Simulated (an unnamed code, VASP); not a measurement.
## CdS (Hawleyite) in two plane-wave programs

Aim: how closely do two programs agree when they are given the same cell, functional and k mesh?

Program: the unnamed code. Level of theory: plane waves, with VASP 6.6.1 beside it; relaxation of cell and atoms at r2SCAN. Results are calculated unless marked as measured.

## Step 1: Set-up

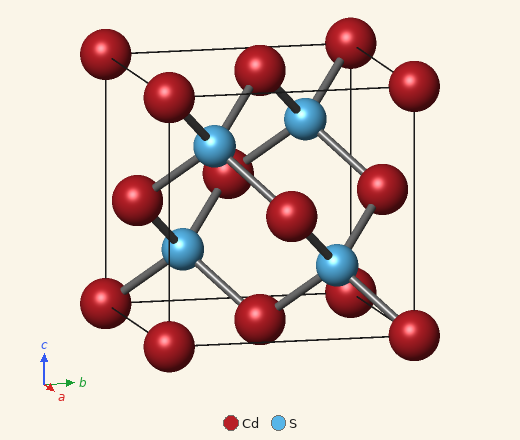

The starting structure, seen slightly off an axis (cadmium red, sulfur blue). This picture shows the conventional cell, with its axes. Bonds to atoms that aren't drawn are left out. Some periodic images of atoms are drawn too.

## Step 2: unnamed code: relaxation of cell and atoms, r2SCAN

The unnamed code runs on its default PAW (the set named soft_2) files.

The relaxed volume is the usual yardstick between codes: its relative difference is about their pressure difference at one cell divided by the bulk modulus.

Input file input.yaml:

```yaml
crystal:
  lattice:
    - [0.0, 2.9358151324, 2.9358151324]
    - [2.9358151324, 0.0, 2.9358151324]
    - [2.9358151324, 2.9358151324, 0.0]
  atoms:
    - { symbol: Cd, position: [0.0, 0.0, 0.0] }
    - { symbol: S, position: [0.75, 0.75, 0.75] }
hamiltonian:
  xc: r2scan
  pseudopotentials: { kind: paw }
kpoints:
  mp_grid: { grid: [6, 6, 6] }
scf:
  occupations: { method: gaussian, width: 0.03 }
relax:
  f_tol: 0.01
  max_steps: 60
  cell: { stress_tol: 0.05 }
output:
  forces: true
  stress: true
  write_density: true
  write_potential: true
  elf: true
  volumetric_format: npy
```

Started as:

```console
dft run input.yaml --threads 4 --pin off --max-ram 9216MiB --backend cpu --events-out ev --progress --plain --runs-dir out
```

Numbers of over 12 decimals in the logs are rounded to 6 here.

Log:

```text
Engine: dft, aarch64-unknown-linux-gnu
Pseudopotentials: kind: paw
Pseudopotential: Cd, paw, valence charge 20, recommended cutoff 500 eV (meta_gga), Cd.paw
Pseudopotential: S, paw, valence charge 6, recommended cutoff 500 eV (meta_gga), S.paw
Functional definition: r2SCAN
  parameter k0 = 0.174
  parameter k1 = 0.065
  parameter a1 = 4.9479
  exchange = r2scan_x(k0 = k0, k1 = k1, a1 = a1)
  correlation = r2scan_c
Crystal: 2 atoms, lattice volume = 50.608 Å³
Basis set: ecut = 500 eV, 1243 PW (Γ), exchange–correlation on 128×128×128 points (64 copies of the dense FFT grid, shifted against one another)
Bands: 17, of which v1, the nominal top of the filled ones, is band 13 counted from 1 (12 counted from 0)
Symmetry: 24 space group operations
Space group: F-43m (ITA 216), of the structure as read, at distance tolerance 3.7e-5 Å
k-points: 16 of 216 (time reversal used)
Non-local potential: Cd, projectors of the file, l = 0: 3, l = 1: 2, l = 2: 2, l = 3: 1
Non-local potential: S, projectors of the file, l = 0: 2, l = 1: 2, l = 2: 2
PAW form: soft (Blöchl's): semilocal exchange-correlation on the pseudo side does not see the compensation charge
PAW frozen core: Cd, regenerated for the run's functional (the file was generated under x = pbe(κ = 0.804, μ = 0.219515), c = pbe(β = 0.066725))
PAW frozen core: S, regenerated for the run's functional (the file was generated under x = pbe(κ = 0.804, μ = 0.219515), c = pbe(β = 0.066725))
PAW one-centre angular grid: Cd, 590 points (default); XC on 160 Gauss nodes
PAW one-centre angular grid: S, 302 points (default); XC on 160 Gauss nodes
Initial density: superposition of atomic densities (neutral atoms: chi_scale 0, normalization atom), corrected by the library's trained network
Initial wavefunctions: pseudopotential atomic-orbital guess
Functional: x = r2scan, c = r2scan; τ floored in thin density (d = 2e-4 eV/Å³)
SCF iter   1: F=—  HF=-9175.597067 eV  |F-HF|=—  |Δ(HF+E_count)|=         —  Δρ=5.98e-3  dr2=9.54e-3  dr2_τ=1.60e-2  ethr=1.77e-3  ⟨swp⟩=5.9  Hψ=1410  notcnv=0
preconditioner: auto → none  [insulator: Δε(μ)=1.526 eV  Ē_g=13.008 eV  σ=0.030 eV  W_gap=1.00  n_scr=14 (ndim 8)  ℏωp=22.1 eV  f_vac=0.140  D(μ)=0.00/eV (n_scr^D=0)  ε∞_Penn≈3.9]
SCF iter   2: F=—  HF=-9175.607777 eV  |F-HF|=—  |Δ(HF+E_count)|=   1.07e-2  Δρ=3.07e-3  dr2=2.02e-3  dr2_τ=4.34e-4  ethr=3.67e-5  ⟨swp⟩=2.8  Hψ=645  notcnv=0
SCF iter   3: F=—  HF=-9175.608493 eV  |F-HF|=—  |Δ(HF+E_count)|=   7.16e-4  Δρ=1.31e-3  dr2=4.58e-4  dr2_τ=4.82e-5  ethr=7.78e-6  ⟨swp⟩=2.3  Hψ=396  notcnv=0
SCF iter   4: F=—  HF=-9175.608609 eV  |F-HF|=—  |Δ(HF+E_count)|=   1.16e-4  Δρ=6.02e-5  dr2=7.85e-7  dr2_τ=1.65e-7  ethr=1.76e-6  ⟨swp⟩=2.9  Hψ=484  notcnv=0
SCF iter   5: F=—  HF=-9175.608603 eV  |F-HF|=—  |Δ(HF+E_count)|=   6.65e-6  Δρ=1.44e-5  dr2=5.12e-8  dr2_τ=1.50e-8  ethr=3.02e-9  ⟨swp⟩=2.0  Hψ=416  notcnv=0
SCF iter   6: F=-9175.608603 eV  HF=-9175.608603 eV  |F-HF|=1.29e-9  |Δ(HF+E_count)|=   7.70e-8  Δρ=2.55e-6  dr2=3.33e-9  dr2_τ=1.98e-10  ethr=1.97e-10  ⟨swp⟩=5.6  Hψ=1534  notcnv=0
SCF 1 converged in 6 iterations: F = -9175.608603 eV  dr2 = 3.33e-9
  greatest PAW one-centre occupation: 1.002 electrons in one spin orbital (limit 2), on the Cd atom at site 0 (counted from 0), in its partial waves of l = 1
relax step   1: F+E_penalty+E_count = -9175.60860268 eV  Δ(F+E_penalty+E_count) = +0.000e0 eV  max|allowed force component| = 1.388e-16 eV/Å  Δτ_max = 0.0000 Å  P = +0.200 GPa  Ω = 50.608 Å³  (6 SCF iters, dr2 threshold 1.00e-7 eV, accepted)
[...]
relax step   2: F+E_penalty+E_count = -9175.60865353 eV  Δ(F+E_penalty+E_count) = -5.085e-5 eV  max|allowed force component| = 6.245e-17 eV/Å  Δτ_max = 0.0000 Å  P = -0.009 GPa  Ω = 50.781 Å³  energy of the carried Pulay correction = -5.231e-5 eV  (4 SCF iters, dr2 threshold 1.00e-7 eV, accepted)
[...]
relax step   3: F+E_penalty+E_count = -9175.60870155 eV  Δ(F+E_penalty+E_count) = -4.802e-5 eV  max|allowed force component| = 5.667e-17 eV/Å  Δτ_max = 0.0000 Å  P = -0.009 GPa  Ω = 50.781 Å³  stress off target by 8.63e-3 GPa  SCF on the basis re-selected at this cell (its energy is not comparable with the rows above)  (4 SCF iters)
basis re-selected at this cell: Δ(F+E_penalty+E_count) = -4.802e-5 eV, ΔP = +0.001 GPa vs the last step (what re-selecting the basis moved, of the pressure what is left beyond the Pulay correction that the steps carried, after the strain that the cell walked since its last selection, with what the two solves' SCF thresholds leave and, on support functions, any second-order correction that the steps lacked; it is no m [...]
SCF converged after 4 iterations
Free energy (F): -9175.608702 eV
Harris-Foulkes:  -9175.608702 eV  (|F-HF|=5.46e-12)
Internal energy: -9175.608702 eV  (E = F + TS)
E sigma→0 (E₀):  -9175.608702 eV
Fermi energy:    7.090622 eV
--- Per-component energies (eV) ---
  E_band       = -540.938614
  E_kinetic    = 611.716569
  E_local      = -4049.056015  (includes V_loc(G=0)·N_el)
  E_nonlocal   = 63.148515
  E_hartree    = 1859.175261
  E_xc         = -259.879037
  E_vxc        = -340.102222  (∫ρ·V_xc dr)
  E_paw        = -4715.923340  (= ΣΔE_a)
  E_vpaw       = -566.721934  (= ΣTr[D̂ρ^β])
  E_aug_tail   = 0.000007  (compensation charges beyond the density's cutoff)
  E_vtau       = 21.725908  (kinetic-family band-sum trace: ∫τ·v_τ [+ j·A + Jᵃ·Aᵃ] dr)
  E_ewald      = -2684.116125
  E_core_change = -0.674537  (= ΣΔE_core)
  E_smearing   = -0.000000  (= −TS)
  E_closure    = 0.000000  (closes the sum)
  Σ components = -9175.608702   (vs F -9175.608702, Δ=0.00e0)
--- Forces (eV/Å), atoms counted from 1 ---
  atom   1  Cd    -0.00000000     0.00000000     0.00000000
  atom   2  S      0.00000000    -0.00000000    -0.00000000
  max |Σ_I F_I| component: 3.47e-17 eV/Å
--- Stress (GPa, compression-positive) ---
       -0.008634       0.000000       0.000000
       -0.000000      -0.008634       0.000000
        0.000000      -0.000000      -0.008634
  P = ⅓ Tr σ = -0.0086 GPa (-0.086 kbar)
--- Band table (eV; the first three rows and the last of 16) ---
  k-point 0: bands = [... 9 lower, -1.1256, 6.3194, 6.3194, 6.3194, 7.8612, 13.3873, 13.3873, 13.3873]
  k-point 1: bands = [... 9 lower, -1.1260, 4.8754, 6.1213, 6.1213, 8.9914, 12.9779, 13.7009, 13.7009]
  k-point 2: bands = [... 9 lower, -1.1095, 2.9831, 5.7584, 5.7584, 9.7183, 13.4205, 13.8897, 13.8897]
  k-point 15: bands = [... 9 lower, -0.5586, 2.5098, 4.2074, 4.2383, 11.3670, 11.8323, 15.0041, 15.0984]
--- Relaxed structure (2 steps of the walk, 2 accepted, 1 SCFs on fresh bases) ---
  F+E_penalty+E_count = -9175.60870155 eV   max|allowed force component| = 5.667e-17 eV/Å   (the final SCF, on the basis selected at the relaxed cell)
  cell:  # Å, volume = 50.7814 Å³
    - [0, 2.939172, 2.939172]
    - [2.939172, 0, 2.939172]
    - [2.939172, 2.939172, 0]
  atoms:
    - { symbol: Cd, position: [0, 0, 0] }
    - { symbol: S, position: [0.750000, 0.750000, 0.750000] }
```

Run time: 2.8 s. Hardware: 4 threads of Arm Neoverse V2, shared host; peak memory 0.47 GiB.

## Step 3: VASP: relaxation of cell and atoms, r2SCAN

The same cell, functional, mesh and smearing now go to VASP, with its own data sets and cutoff.

Lines of VASP's logs that name or quote its potential files are left out.

Input file INCAR:

```
SYSTEM = CdS
PREC = Accurate
ENCUT = 500
EDIFF = 1E-07
NELM = 100
ISMEAR = 0
SIGMA = 0.03
LREAL = .FALSE.
ALGO = Normal
METAGGA = R2SCAN
LASPH = .TRUE.
NBANDS = 15
LORBIT = 11
LWAVE = .FALSE.
LCHARG = .FALSE.
KPAR = 4
IBRION = 2
NSW = 50
ISIF = 3
EDIFFG = -0.002
```

Input file POSCAR:

```
CdS
1.0
    0.0000000000      2.9358151324      2.9358151324
    2.9358151324      0.0000000000      2.9358151324
    2.9358151324      2.9358151324      0.0000000000
Cd S
1 1
Direct
    0.0000000000      0.0000000000      0.0000000000
    0.7500000000      0.7500000000      0.7500000000
```

Input file KPOINTS:

```
Automatic mesh
0
Gamma
6 6 6
0 0 0
```

PAW data sets: Cd and S (PBE family, release 64).

Started as:

```console
mpirun -np 4 vasp_std
```

Log:

```text
[banner, memory and clock lines left out]
running    4 mpi-ranks, on    1 nodes
 distrk:  each k-point on    1 cores,    4 groups
 distr:  one band on    1 cores,    1 groups

 POSCAR found type information on POSCAR CdS
 POSCAR found :  2 types and       2 ions
|                                                                             |
|               ----> ADVICE to this user running VASP <----                  |
|                                                                             |
|     You enforced a specific xc type in the INCAR file but a different       |
|     [... a line on the potential file left out ...]
|     I HOPE YOU KNOW WHAT YOU ARE DOING!                                     |
|                                                                             |

 LDA part: xc-table for (None), standard interpolation
 POSCAR, INCAR and KPOINTS ok, starting setup
 FFT: planning ... GRIDC
 FFT: planning ... GRID_SOFT
 FFT: planning ... GRID
 WAVECAR not read
 entering main loop
       N       E                     dE             d eps       ncg     rms          rms(c)
DAV:   1     0.813838831985E+02    0.81384E+02   -0.89407E+03   480   0.108E+03
DAV:   2    -0.304268560528E+02   -0.11181E+03   -0.10566E+03   571   0.267E+02
DAV:   3    -0.348475936796E+02   -0.44207E+01   -0.44097E+01   578   0.560E+01
DAV:   4    -0.348753160212E+02   -0.27722E-01   -0.27719E-01   585   0.436E+00
DAV:   5    -0.348756766760E+02   -0.36065E-03   -0.36065E-03   606   0.473E-01    0.749E+00
DAV:   6    -0.296971935421E+02    0.51785E+01   -0.33029E+00   487   0.279E+01    0.880E+00
DAV:   7    -0.296652947453E+02    0.31899E-01   -0.30404E-01   578   0.585E+00    0.538E+00
DAV:   8    -0.296795758173E+02   -0.14281E-01   -0.61800E-02   522   0.291E+00    0.124E+00
DAV:   9    -0.296835872455E+02   -0.40114E-02   -0.62250E-03   613   0.704E-01    0.185E-01
DAV:  10    -0.296837884115E+02   -0.20117E-03   -0.23933E-03   550   0.526E-01    0.167E-01
DAV:  11    -0.296837394044E+02    0.49007E-04   -0.15003E-04   606   0.190E-01    0.958E-02
DAV:  12    -0.296837194368E+02    0.19968E-04   -0.17410E-04   543   0.155E-01    0.336E-02
DAV:  13    -0.296837183332E+02    0.11036E-05   -0.37325E-06   592   0.281E-02    0.576E-03
DAV:  14    -0.296837179891E+02    0.34406E-06   -0.30597E-07   620   0.623E-03    0.172E-03
DAV:  15    -0.296837179444E+02    0.44713E-07   -0.34518E-08   359   0.150E-03
   1 F= -.29683718E+02 E0= -.29683718E+02  d E =-.296837E+02
 curvature:   0.00 expect dE= 0.000E+00 dE for cont linesearch  0.000E+00
 trial: gam= 0.00000 g(F)=  0.147E-44 g(S)=  0.185E-02 ort = 0.000E+00 (trialstep = 0.100E+01)
 search vector abs. value=  0.185E-02
 bond charge predicted
       N       E                     dE             d eps       ncg     rms          rms(c)
DAV:   1    -0.297052168242E+02   -0.21499E-01   -0.42910E-01   522   0.825E+00    0.118E+00
DAV:   2    -0.296861855894E+02    0.19031E-01   -0.42497E-02   494   0.309E+00    0.424E-01
DAV:   3    -0.296844992353E+02    0.16864E-02   -0.43423E-03   550   0.814E-01    0.365E-01
DAV:   4    -0.296842452173E+02    0.25402E-03   -0.40628E-04   627   0.167E-01    0.811E-02
DAV:   5    -0.296842354643E+02    0.97530E-05   -0.23342E-05   538   0.619E-02    0.318E-02
DAV:   6    -0.296842362502E+02   -0.78584E-06   -0.84273E-06   557   0.252E-02    0.103E-02
DAV:   7    -0.296842372401E+02   -0.98993E-06   -0.45041E-07   613   0.605E-03    0.123E-03
DAV:   8    -0.296842373852E+02   -0.14510E-06   -0.35805E-08   289   0.169E-03    0.360E-04
DAV:   9    -0.296842374023E+02   -0.17055E-07   -0.82634E-09   282   0.103E-03
   2 F= -.29684237E+02 E0= -.29684237E+02  d E =-.519458E-03
 trial-energy change:   -0.000519  1 .order   -0.000547   -0.001851    0.000758
 step:   0.6963(harm=  0.7095)  dis= 0.00000  next Energy=   -29.684353 (dE=-0.635E-03)
 bond charge predicted
       N       E                     dE             d eps       ncg     rms          rms(c)
DAV:   1    -0.296862935551E+02   -0.20562E-02   -0.39426E-02   522   0.248E+00    0.348E-01
DAV:   2    -0.296845132394E+02    0.17803E-02   -0.39996E-03   494   0.958E-01    0.125E-01
DAV:   3    -0.296843639735E+02    0.14927E-03   -0.40337E-04   550   0.245E-01    0.106E-01
DAV:   4    -0.296843516735E+02    0.12300E-04   -0.35927E-05   599   0.513E-02    0.240E-02
DAV:   5    -0.296843525542E+02   -0.88073E-06   -0.21698E-06   553   0.197E-02    0.101E-02
DAV:   6    -0.296843532037E+02   -0.64946E-06   -0.76269E-07   564   0.775E-03    0.309E-03
DAV:   7    -0.296843529580E+02    0.24567E-06   -0.40611E-08   275   0.186E-03    0.254E-04
DAV:   8    -0.296843529641E+02   -0.60752E-08   -0.46139E-09   282   0.538E-04
   3 F= -.29684353E+02 E0= -.29684353E+02  d E =-.635020E-03
 curvature:  -0.35 expect dE=-0.719E-07 dE for cont linesearch -0.719E-07
 trial: gam=-0.01036 g(F)=  0.900E-45 g(S)=  0.203E-06 ort = 0.194E-04 (trialstep = 0.939E+00)
 search vector abs. value=  0.122E-09
 reached required accuracy - stopping structural energy minimisation
```

OUTCAR, selected parts (step 3):

```text
ion  position               nearest neighbor table
   1  0.000  0.000  0.000-   2 2.54   2 2.54   2 2.54   2 2.54
   2  0.750  0.750  0.750-   1 2.54   1 2.54   1 2.54   1 2.54

  LATTYP: Found a face centered cubic cell.
 ALAT       =     5.8716302648

 Subroutine GETGRP returns: Found 24 space group operations
 (whereof 24 operations were pure point group operations)

The static configuration has the point symmetry T_d .

 Found     16 irreducible k-points:

   k-points           NKPTS =     16   k-points in BZ     NKDIM =     16   number of bands    NBANDS=     15

   dimension x,y,z NGX =    30 NGY =   30 NGZ =   30
   dimension x,y,z NGXF=    60 NGYF=   60 NGZF=   60

   ENCUT  =  500.0 eV  36.75 Ry    6.06 a.u.   7.57  7.57  7.57*2*pi/ulx,y,z

   NELECT =      18.0000    total number of electrons

 k-points in reciprocal lattice and weights: Automatic mesh
   0.00000000  0.00000000  0.00000000       0.005
   0.16666667  0.00000000  0.00000000       0.037
   0.33333333  0.00000000  0.00000000       0.037
   0.50000000  0.00000000  0.00000000       0.019
   0.16666667  0.16666667  0.00000000       0.028
   0.33333333  0.16666667  0.00000000       0.111
   0.50000000  0.16666667  0.00000000       0.111
  -0.33333333  0.16666667  0.00000000       0.111
  -0.16666667  0.16666667  0.00000000       0.056
[...]
-0.33333333  0.33333333  0.16666667       0.111
  -0.33333333  0.50000000  0.16666667       0.056

 average (electrostatic) potential at core
       1 -44.9952       2 -92.3498

 E-fermi :   0.9881

 k-point     1 :       0.0000    0.0000    0.0000
  band No.  band energies     occupation
    ...
      5      -6.5823      2.00000
      6      -6.5823      2.00000
      7       0.8161      2.00000
      8       0.8161      2.00000
      9       0.8161      2.00000
     10       2.3425      0.00000
     11       7.8946      0.00000
     12       7.8946      0.00000
     13       7.8946      0.00000
     14      12.6087      0.00000
    ...

 k-point     2 :       0.1667    0.0000    0.0000
  band No.  band energies     occupation
    ...
      5      -6.5827      2.00000
      6      -6.5827      2.00000
      7      -0.6288      2.00000
      8       0.6186      2.00000
      9       0.6186      2.00000
     10       3.4755      0.00000
     11       7.4881      0.00000
     12       8.2088      0.00000
     13       8.2088      0.00000
     14      11.9620      0.00000
    ...

 k-point     3 :       0.3333    0.0000    0.0000
  band No.  band energies     occupation
    ...
      5      -6.5665      2.00000
      6      -6.5665      2.00000
      7      -2.5132      2.00000
      8       0.2573      2.00000
      9       0.2573      2.00000
     10       4.2001      0.00000
     11       7.9312      0.00000
     12       8.3959      0.00000
     13       8.3959      0.00000
     14      12.1778      0.00000
    ...

  Total        0.0016753      0.0016753      0.0016753      0.0000000     -0.0000000      0.0000000
  in kB        0.0526139      0.0526139      0.0526139      0.0000000     -0.0000000      0.0000000
  external PRESSURE =       0.0526139 kB  Pullay stress =       0.0000000 kB

  energy-cutoff  :      500.00
  volume of cell :       51.02
      direct lattice vectors                 reciprocal lattice vectors
    -0.000000000  2.943701648  2.943701648    -0.169854170  0.169854170  0.169854170
     2.943701648 -0.000000000  2.943701648     0.169854170 -0.169854170  0.169854170
     2.943701648  2.943701648  0.000000000     0.169854170  0.169854170 -0.169854170

 POSITION                                       TOTAL-FORCE (eV/Angst)
 -----------------------------------------------------------------------------------
      0.00000      0.00000      0.00000         0.000000      0.000000      0.000000
      4.41555      4.41555      4.41555        -0.000000     -0.000000     -0.000000
 -----------------------------------------------------------------------------------
    total drift:                               -0.000001     -0.000001     -0.000001

  FREE ENERGIE OF THE ION-ELECTRON SYSTEM (eV)
  ---------------------------------------------------
  free  energy   TOTEN  =       -29.6843529641 eV

  energy  without entropy=      -29.6843529641  energy(sigma->0) =      -29.68435296

 reached required accuracy - stopping structural energy minimisation

 total charge
# of ion       s       p       d       tot
------------------------------------------
    1        0.400   0.305   9.581  10.286
    2        1.311   2.421   0.000   3.732
--------------------------------------------------
tot          1.711   2.726   9.581  14.019

[... 3 further parts left out ...]
```

CONTCAR:

```
CdS
   1.00000000000000
    -0.0000000000000000    2.9437016480640508    2.9437016480640508
     2.9437016480640508   -0.0000000000000000    2.9437016480640508
     2.9437016480640508    2.9437016480640508    0.0000000000000000
  Cd              S
     1     1
Direct
     0.0000000000000000    0.0000000000000000    0.0000000000000000
     0.7500000000000000    0.7500000000000000    0.7500000000000000
```

## Step 4: Differences

Known differences besides the PAW data sets themselves: VASP keeps PBE cores, the unnamed code makes them for the functional; both relaxations stop at a tolerance, which leaves soft axes loose, and VASP keeps its plane-wave basis; the data sets hold 26 valence electrons in the unnamed code (default PAW (the set named soft_2) files) and 18 in VASP; the unnamed code adds a Pulay correction to the stress that steers its cell, VASP none. Total energies have different zeros and are not compared.

Both answers:

```tsv
quantity	unnamed code	VASP	difference
volume (Å³)	50.78	51.02	-0.46 %
edge a after relaxation, in the typed setting (Å)	4.157	4.163	-0.15 %
```

The walks stopped with -0.01 GPa left in the unnamed code and 0.01 GPa in VASP; each walk ends within a tolerance, so the volume difference is uncertain by about these residues over the bulk modulus, most in soft cells.

## Step 5: Outcome

```yaml
difference_in_volume_relaxation_of_cell_and_atoms_r2scan: -0.46 %
```

The difference in volume is -0.46 % (relaxation of cell and atoms, r2SCAN), within the 1.2 % picked in this series as the mark of a large difference, as far as the stopping tolerances let one tell. How closely two codes agree says nothing of how well the functional describes the real material.

[Lines on the potential files, build, host, timing and source positions are cut from VASP's logs without a mark.]

[Logs are printed without paths, hosts, clocks, repeated set-up lines and the standing remarks that a program may print on its own settings, such as how far it seeks lower states.]

[Hosts, paths, dates, database ids (printed as entryN), source tags and the programs' standing remarks are cut or masked in the printed files.]
